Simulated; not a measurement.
Single-point calculation of K$_{4}$CeMg$_{3}$F$_{12}$ (charge +2)

System: K$_{4}$CeMg$_{3}$F$_{12}$ (defect cell, 20 atoms in the cell, total charge +2).
Method: DFT, PBE, plane waves, PAW, Ueff = 5 eV on Ce f, no spin polarisation.

The structure derives from a Materials Project entry.

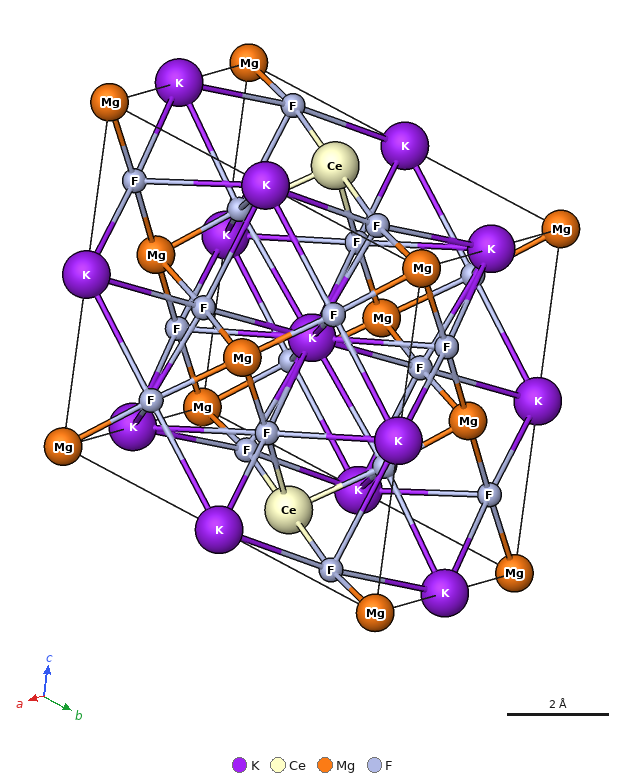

*The structure as given in the input (ball-and-stick view of the cell of the calculation, seen slightly off an axis).*

**Input**
```yaml
crystal:
  lattice:
    - [-4.0538823376, 4.0538823376, 4.0538823376]
    - [4.0538823376, -4.0538823376, 4.0538823376]
    - [4.0538823376, 4.0538823376, -4.0538823376]
  atoms:
    - { symbol: K, position: [0.5002089234, 0.4994498138, 0.4996159081] }
    - { symbol: K, position: [8.44616e-05, -0.00020818, 0.4993893263] }
    - { symbol: K, position: [0.0001670691, 0.4995076702, -0.0006033056] }
    - { symbol: K, position: [0.5002667438, -0.0005226502, -0.0007917672] }
    - { symbol: Ce, position: [0.5002751701, 0.4995178223, -0.0005444828] }
    - { symbol: Mg, position: [0.0003735185, -0.0003460437, -0.0003889517] }
    - { symbol: Mg, position: [0.0003295332, 0.4997051408, 0.4995651878] }
    - { symbol: Mg, position: [0.5002966051, -0.000547599, 0.4994446629] }
    - { symbol: F, position: [0.2392415241, -0.0111447362, 0.2498504135] }
    - { symbol: F, position: [0.7754418383, 0.5141166962, 0.2616663801] }
    - { symbol: F, position: [0.7614702004, 0.0103333604, 0.7492628038] }
    - { symbol: F, position: [0.2251578306, 0.4855149145, 0.7378544193] }
    - { symbol: F, position: [0.7394027283, 0.2589251042, 0.4979764616] }
    - { symbol: F, position: [0.2612320597, 0.7398494375, 0.5006816481] }
    - { symbol: F, position: [0.2527585351, 0.2500796529, 0.0250530729] }
    - { symbol: F, position: [0.7481254627, 0.7493772761, -0.0255754484] }
    - { symbol: F, position: [-0.0100513305, 0.240176757, 0.248634837] }
    - { symbol: F, position: [0.5112434374, 0.7730210475, 0.259704589] }
    - { symbol: F, position: [0.4889993732, 0.2258554898, 0.7390335749] }
    - { symbol: F, position: [0.0106677511, 0.7591928394, 0.750508437] }
  host:
    lattice:
      - [4.0538823376, 0.0, 0.0]
      - [0.0, 4.0538823376, 0.0]
      - [0.0, 0.0, 4.0538823376]
    atoms:
      - { symbol: K, position: [0.5, 0.5, 0.5] }
      - { symbol: Mg, position: [0.0, 0.0, 0.0] }
      - { symbol: F, position: [0.0, 0.5, 0.0] }
      - { symbol: F, position: [0.0, 0.0, 0.5] }
      - { symbol: F, position: [0.5, 0.0, 0.0] }
total_charge: 2
basis:
  xc_grid: 2
kpoints:
  mp_grid: { grid: [1, 1, 1], shift: [0.5, 0.5, 0.5] }
hamiltonian:
  xc: pbe
  hubbard: { sites: [{ species: Ce, l: f, u_eff: 5.0 }] }
scf:
  occupations: { method: gaussian, width: 0.02 }
output:
  forces: true
  eigenvalues: true
```

Hardware: 8 threads of Arm Neoverse N1, 54 GiB of memory available, shared host.

Launched with:
```bash
dft run input.yaml --threads 8 --pin off --max-ram 14336MiB --backend cpu --events-out ev --progress --plain --runs-dir out
```

**Log**
```
K: projections on atomic orbitals take those of the free atom [Ne] 3s2 3p6 4s1, of charge +0.00 (hamiltonian.pseudopotentials.projection_atoms); the dataset's partial waves leave at most 2.3e-7 of an orbital's norm unspanned inside its sphere
Ce: projections on atomic orbitals take those of the free atom [Kr 4d10] 4f1 5s2 5p6 5d1 6s2, of charge +0.00 (hamiltonian.pseudopotentials.projection_atoms); the dataset's partial waves leave at most 1.4e-5 of an orbital's norm unspanned inside its sphere
Mg: projections on atomic orbitals take those of the free atom [He] 2s2 2p6 3s2, of charge +0.00 (hamiltonian.pseudopotentials.projection_atoms); the dataset's partial waves leave at most 2.0e-8 of an orbital's norm unspanned inside its sphere
F: projections on atomic orbitals take those of the free atom [He] 2s2 2p5, of charge +0.00 (hamiltonian.pseudopotentials.projection_atoms); the dataset's partial waves leave at most 1.6e-8 of an orbital's norm unspanned inside its sphere
Engine: dft, aarch64-unknown-linux-gnu
Pseudopotentials: kind: paw
Pseudopotential: K, paw, valence charge 9, recommended cutoff 420 eV (normal), K.paw
Pseudopotential: Ce, paw, valence charge 12, recommended cutoff 420 eV (normal), Ce.paw
Pseudopotential: Mg, paw, valence charge 10, recommended cutoff 420 eV (normal), Mg.paw
Pseudopotential: F, paw, valence charge 7, recommended cutoff 420 eV (normal), F.paw
Functional definition: PBE
  parameter kappa = 0.804
  parameter beta = 0.06672455060314922
  exchange = pbe_x(kappa = kappa, mu = beta*pi^2/3)
  correlation = pbe_c(beta = beta)
Crystal: 20 atoms, lattice volume = 266.485 Å³
Basis set: ecut = 420 eV, 5233 PW (Γ), exchange–correlation on 96×96×96 points (8 copies of the dense FFT grid, shifted against one another)
Bands: 100, of which v1, the nominal top of the filled ones, is band 80 counted from 1 (79 counted from 0)
Symmetry: 1 space group operations
Space group: P1 (ITA 1), of the structure as read, at distance tolerance 6.4e-5 Å
k-points: 1
Non-local potential: K, projectors of the file, l = 0: 3, l = 1: 2, l = 2: 2
Non-local potential: Ce, projectors of the file, l = 0: 3, l = 1: 2, l = 2: 2, l = 3: 3
Non-local potential: Mg, projectors of the file, l = 0: 3, l = 1: 2, l = 2: 1
Non-local potential: F, projectors of the file, l = 0: 2, l = 1: 2, l = 2: 1
PAW form: soft (Blöchl's): semilocal exchange-correlation on the pseudo side does not see the compensation charge
PAW one-centre angular grid: K, 110 points (default); XC on 64 Gauss nodes
PAW one-centre angular grid: Ce, 590 points (default); XC on 64 Gauss nodes
PAW one-centre angular grid: Mg, 110 points (default); XC on 64 Gauss nodes
PAW one-centre angular grid: F, 110 points (default); XC on 64 Gauss nodes
Initial density: superposition of atomic densities (chi_scale 0.1, normalization cell, long waves of neutral atoms scaled as one to the charged cell's electrons under a Hubbard term (reshape's long-wave potential 0.05 eV rms, cloud 2.61 Å wide))
Initial wavefunctions: pseudopotential atomic-orbital guess
Functional: x = pbe(κ = 0.804, μ = 0.2195149727645171), c = pbe(β = 0.06672455060314922)
SCF iter   1: F=—  HF=-28257.487924 eV  |F-HF|=—  |Δ(HF+E_count)|=         —  Δρ=1.37e-1  dr2=3.58e1  ethr=3.10e-3  ⟨swp⟩=11.0  Hψ=450  notcnv=0  defer=2
preconditioner: auto → Resta (q_TF=auto, 2.506 Å⁻¹)  ε∞=3.8  [insulator: Δε(μ)=5.270 eV  Ē_g=15.276 eV  σ=0.020 eV  W_gap=1.00  n_scr=78 (ndim 8)  ℏωp=25.5 eV  f_vac=0.000  D(μ)=0.00/eV (n_scr^D=0)  ε∞_Penn≈3.8]
SCF iter   2: F=—  HF=-28245.149509 eV  |F-HF|=—  |Δ(HF+E_count)|=    1.23e1  Δρ=5.87e-2  dr2=6.91e0  ethr=3.10e-3  ⟨swp⟩=4.0  Hψ=216  notcnv=0  defer=13
SCF iter   3: F=—  HF=-28243.084639 eV  |F-HF|=—  |Δ(HF+E_count)|=    2.06e0  Δρ=2.74e-2  dr2=2.24e0  ethr=3.10e-3  ⟨swp⟩=3.0  Hψ=178  notcnv=0  defer=13
SCF iter   4: F=—  HF=-28242.766462 eV  |F-HF|=—  |Δ(HF+E_count)|=   3.18e-1  Δρ=1.43e-2  dr2=5.08e-1  ethr=1.40e-3  ⟨swp⟩=4.0  Hψ=187  notcnv=0  defer=13
SCF iter   5: F=—  HF=-28242.699508 eV  |F-HF|=—  |Δ(HF+E_count)|=   6.70e-2  Δρ=5.22e-3  dr2=6.24e-2  ethr=3.18e-4  ⟨swp⟩=3.0  Hψ=137  notcnv=0  defer=13
SCF iter   6: F=—  HF=-28242.701628 eV  |F-HF|=—  |Δ(HF+E_count)|=   2.12e-3  Δρ=2.06e-3  dr2=8.27e-3  ethr=3.90e-5  ⟨swp⟩=2.0  Hψ=161  notcnv=0  defer=13
SCF iter   7: F=—  HF=-28242.704165 eV  |F-HF|=—  |Δ(HF+E_count)|=   2.54e-3  Δρ=4.60e-4  dr2=4.37e-4  ethr=5.17e-6  ⟨swp⟩=2.0  Hψ=158  notcnv=0  defer=13
SCF iter   8: F=—  HF=-28242.704693 eV  |F-HF|=—  |Δ(HF+E_count)|=   5.28e-4  Δρ=1.22e-4  dr2=3.90e-5  ethr=2.73e-7  ⟨swp⟩=2.0  Hψ=152  notcnv=0  defer=13
SCF iter   9: F=—  HF=-28242.704463 eV  |F-HF|=—  |Δ(HF+E_count)|=   2.30e-4  Δρ=5.27e-5  dr2=5.81e-6  ethr=2.44e-8  ⟨swp⟩=2.0  Hψ=159  notcnv=0  defer=13
SCF iter  10: F=—  HF=-28242.704464 eV  |F-HF|=—  |Δ(HF+E_count)|=   4.36e-7  Δρ=3.77e-5  dr2=2.62e-6  ethr=3.63e-9  ⟨swp⟩=2.0  Hψ=150  notcnv=0  defer=13
SCF iter  11: F=—  HF=-28242.704463 eV  |F-HF|=—  |Δ(HF+E_count)|=   3.87e-7  Δρ=7.39e-6  dr2=1.36e-7  ethr=1.64e-9  ⟨swp⟩=2.0  Hψ=149  notcnv=0  defer=13
SCF iter  12: F=-28242.704463 eV  HF=-28242.704463 eV  |F-HF|=1.77e-8  |Δ(HF+E_count)|=   2.44e-8  Δρ=3.59e-6  dr2=2.82e-8  ethr=6.25e-11  ⟨swp⟩=15.0  Hψ=558  notcnv=0
SCF 1 converged in 12 iterations: F = -28242.704463 eV  dr2 = 2.82e-8
  greatest PAW one-centre occupation: 1.000 electrons in one spin orbital (limit 2), on the Mg atom at site 7 (counted from 0), in its partial waves of l = 0
```

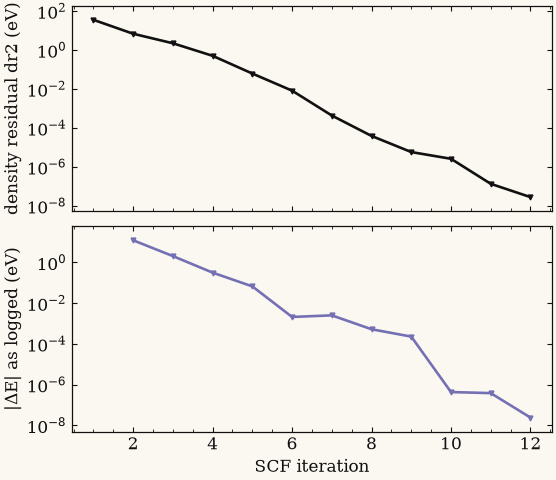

*Convergence of the self-consistent field: density residual dr2 and size of the energy change against the SCF iteration.*

The residual falls at every step.

```
SCF converged after 12 iterations
Free energy (F): -28242.704463 eV
Harris-Foulkes:  -28242.704463 eV  (|F-HF|=1.77e-8)
Internal energy: -28242.704463 eV  (E = F + TS)
E sigma→0 (E₀):  -28242.704463 eV
Fermi energy:    5.258250 eV
--- Per-component energies (eV) ---
  E_band       = -1678.380283
  E_kinetic    = 4127.017881
  E_local      = -13898.749412  (includes V_loc(G=0)·N_el)
  E_nonlocal   = 1130.795900
  E_hartree    = 5081.706406
  E_xc         = -1819.126438
  E_vxc        = -2260.162843  (∫ρ·V_xc dr)
  E_hubbard    = 1.560793  (on-site DFT+U / exact-exchange correction)
  E_vhub       = 1.444551  (the Hubbard potential's part of the band-sum identity)
  E_paw        = -11873.131416  (= ΣΔE_a)
  E_vpaw       = -942.153285  (= ΣTr[D̂ρ^β])
  E_aug_tail   = 0.024858  (compensation charges beyond the density's cutoff)
  E_ewald      = -10992.803035
  E_smearing   = -0.000000  (= −TS)
  E_closure    = 0.000000  (closes the sum)
  E_deformation_potential = 30.805041  (in the stress; not in F)
  Σ components = -28242.704463   (vs F -28242.704463, Δ=0.00e0)
--- Forces (eV/Å), atoms counted from 1 ---
  atom   1  K     -0.00271089    -0.00125838     0.00365907
  atom   2  K     -0.00146509     0.00216437    -0.00121188
  atom   3  K      0.00157736     0.00219155     0.00106271
  atom   4  K      0.00305682     0.00262837    -0.00188720
  atom   5  Ce     0.00248779     0.00711226     0.00255543
  atom   6  Mg    -0.00102233     0.00021604     0.00143027
  atom   7  Mg    -0.00154339    -0.00065100    -0.00163035
  atom   8  Mg     0.00277000    -0.00296233     0.00100773
  atom   9  F      0.00087813    -0.00040548     0.01189480
  atom  10  F     -0.00188848    -0.01826286    -0.00002315
  atom  11  F      0.00111631    -0.00347833    -0.01246139
  atom  12  F     -0.00165534     0.01050983     0.00111783
  atom  13  F     -0.00517557     0.01139442     0.00095915
  atom  14  F      0.01298029    -0.00927833    -0.00193486
  atom  15  F     -0.00388192    -0.00635302     0.01747844
  atom  16  F      0.00208976     0.00453648    -0.02476290
  atom  17  F      0.00042261     0.00121007     0.00953328
  atom  18  F     -0.01627034     0.00128448    -0.00257325
  atom  19  F      0.01321424    -0.00033074     0.00481239
  atom  20  F     -0.00498952    -0.00026238    -0.00902261
  max |Σ_I F_I| component: 9.56e-6 eV/Å
--- Band table (eV) ---
  k-point 0: bands = ["-66.5945", "-66.5937", "-66.5901", "-33.4244", "-33.4237", "-33.4197", "-33.3362", "-33.3352", "-33.3346", "-33.3310", "-33.3285", "-33.3283", "-29.8514", "-21.7571", "-21.7486", "-21.7333", "-21.7087", "-18.3346", "-18.3300", "-18.3125", "-17.8292", "-17.8184", "-17.4754", "-15.2025", "-15.1990", "-15.0376", "-15.0359", "-15.0329", "-14.8827", "-11.5415", "-11.5400", "-11.5384", "-5.5720", "-5.5684", "-5.5555", "-5.4747", "-5.2384", "-5.2318", "-5.2272", "-5.1856", "-5.1779", "-5.1458", "-5.1382", "-5.1355", "-0.8029", "-0.7872", "-0.1450", "0.5584", "0.5598", "0.5664", "0.8027", "0.8049", "0.8088", "0.9153", "0.9178", "0.9197", "1.4487", "1.4517", "1.4544", "1.4662", "1.4676", "1.4700", "2.0744", "2.6755", "2.6766", "2.6793", "2.9799", "2.9811", "3.3390", "3.3432", "3.3489", "3.4569", "3.4578", "3.4590", "3.8679", "3.8691", "3.8714", "4.1490", "4.1513", "4.1527", "6.3638", "6.4064", "6.4068", "6.4073", "6.4875", "6.4885", "6.4889", "10.7196", "10.7232", "10.7261", "13.4018", "13.4240", "13.4328", "13.5719", "13.5728", "13.9471", "14.4747", "14.4779", "14.4884", "14.6741"]
Occupation matrices written to [file]
```

**Results in brief**

| quantity | value |
| --- | --- |
| outcome | converged |
| electrons treated | 160 |
| free energy | −28242.7045 eV |
| Fermi energy | 5.258 eV |
| gap on the k-point mesh | 2.21 eV |
| largest force (length of the vector) | 0.025 eV/Å |
| wall time | 2.5 s (CPU time 12 s) |
| peak memory | 0.5 GiB |

**Remarks**

Settings chosen away from the usual ones: kpoints.mp_grid.grid set to [1, 1, 1] (from [2, 2, 2]); basis.ecutwfc removed. These settings are looser than, or depart from, a standard set-up, so the numbers are not reference values for this system. DFT+U on an f shell has many self-consistent states, and spin–orbit coupling is left out here.
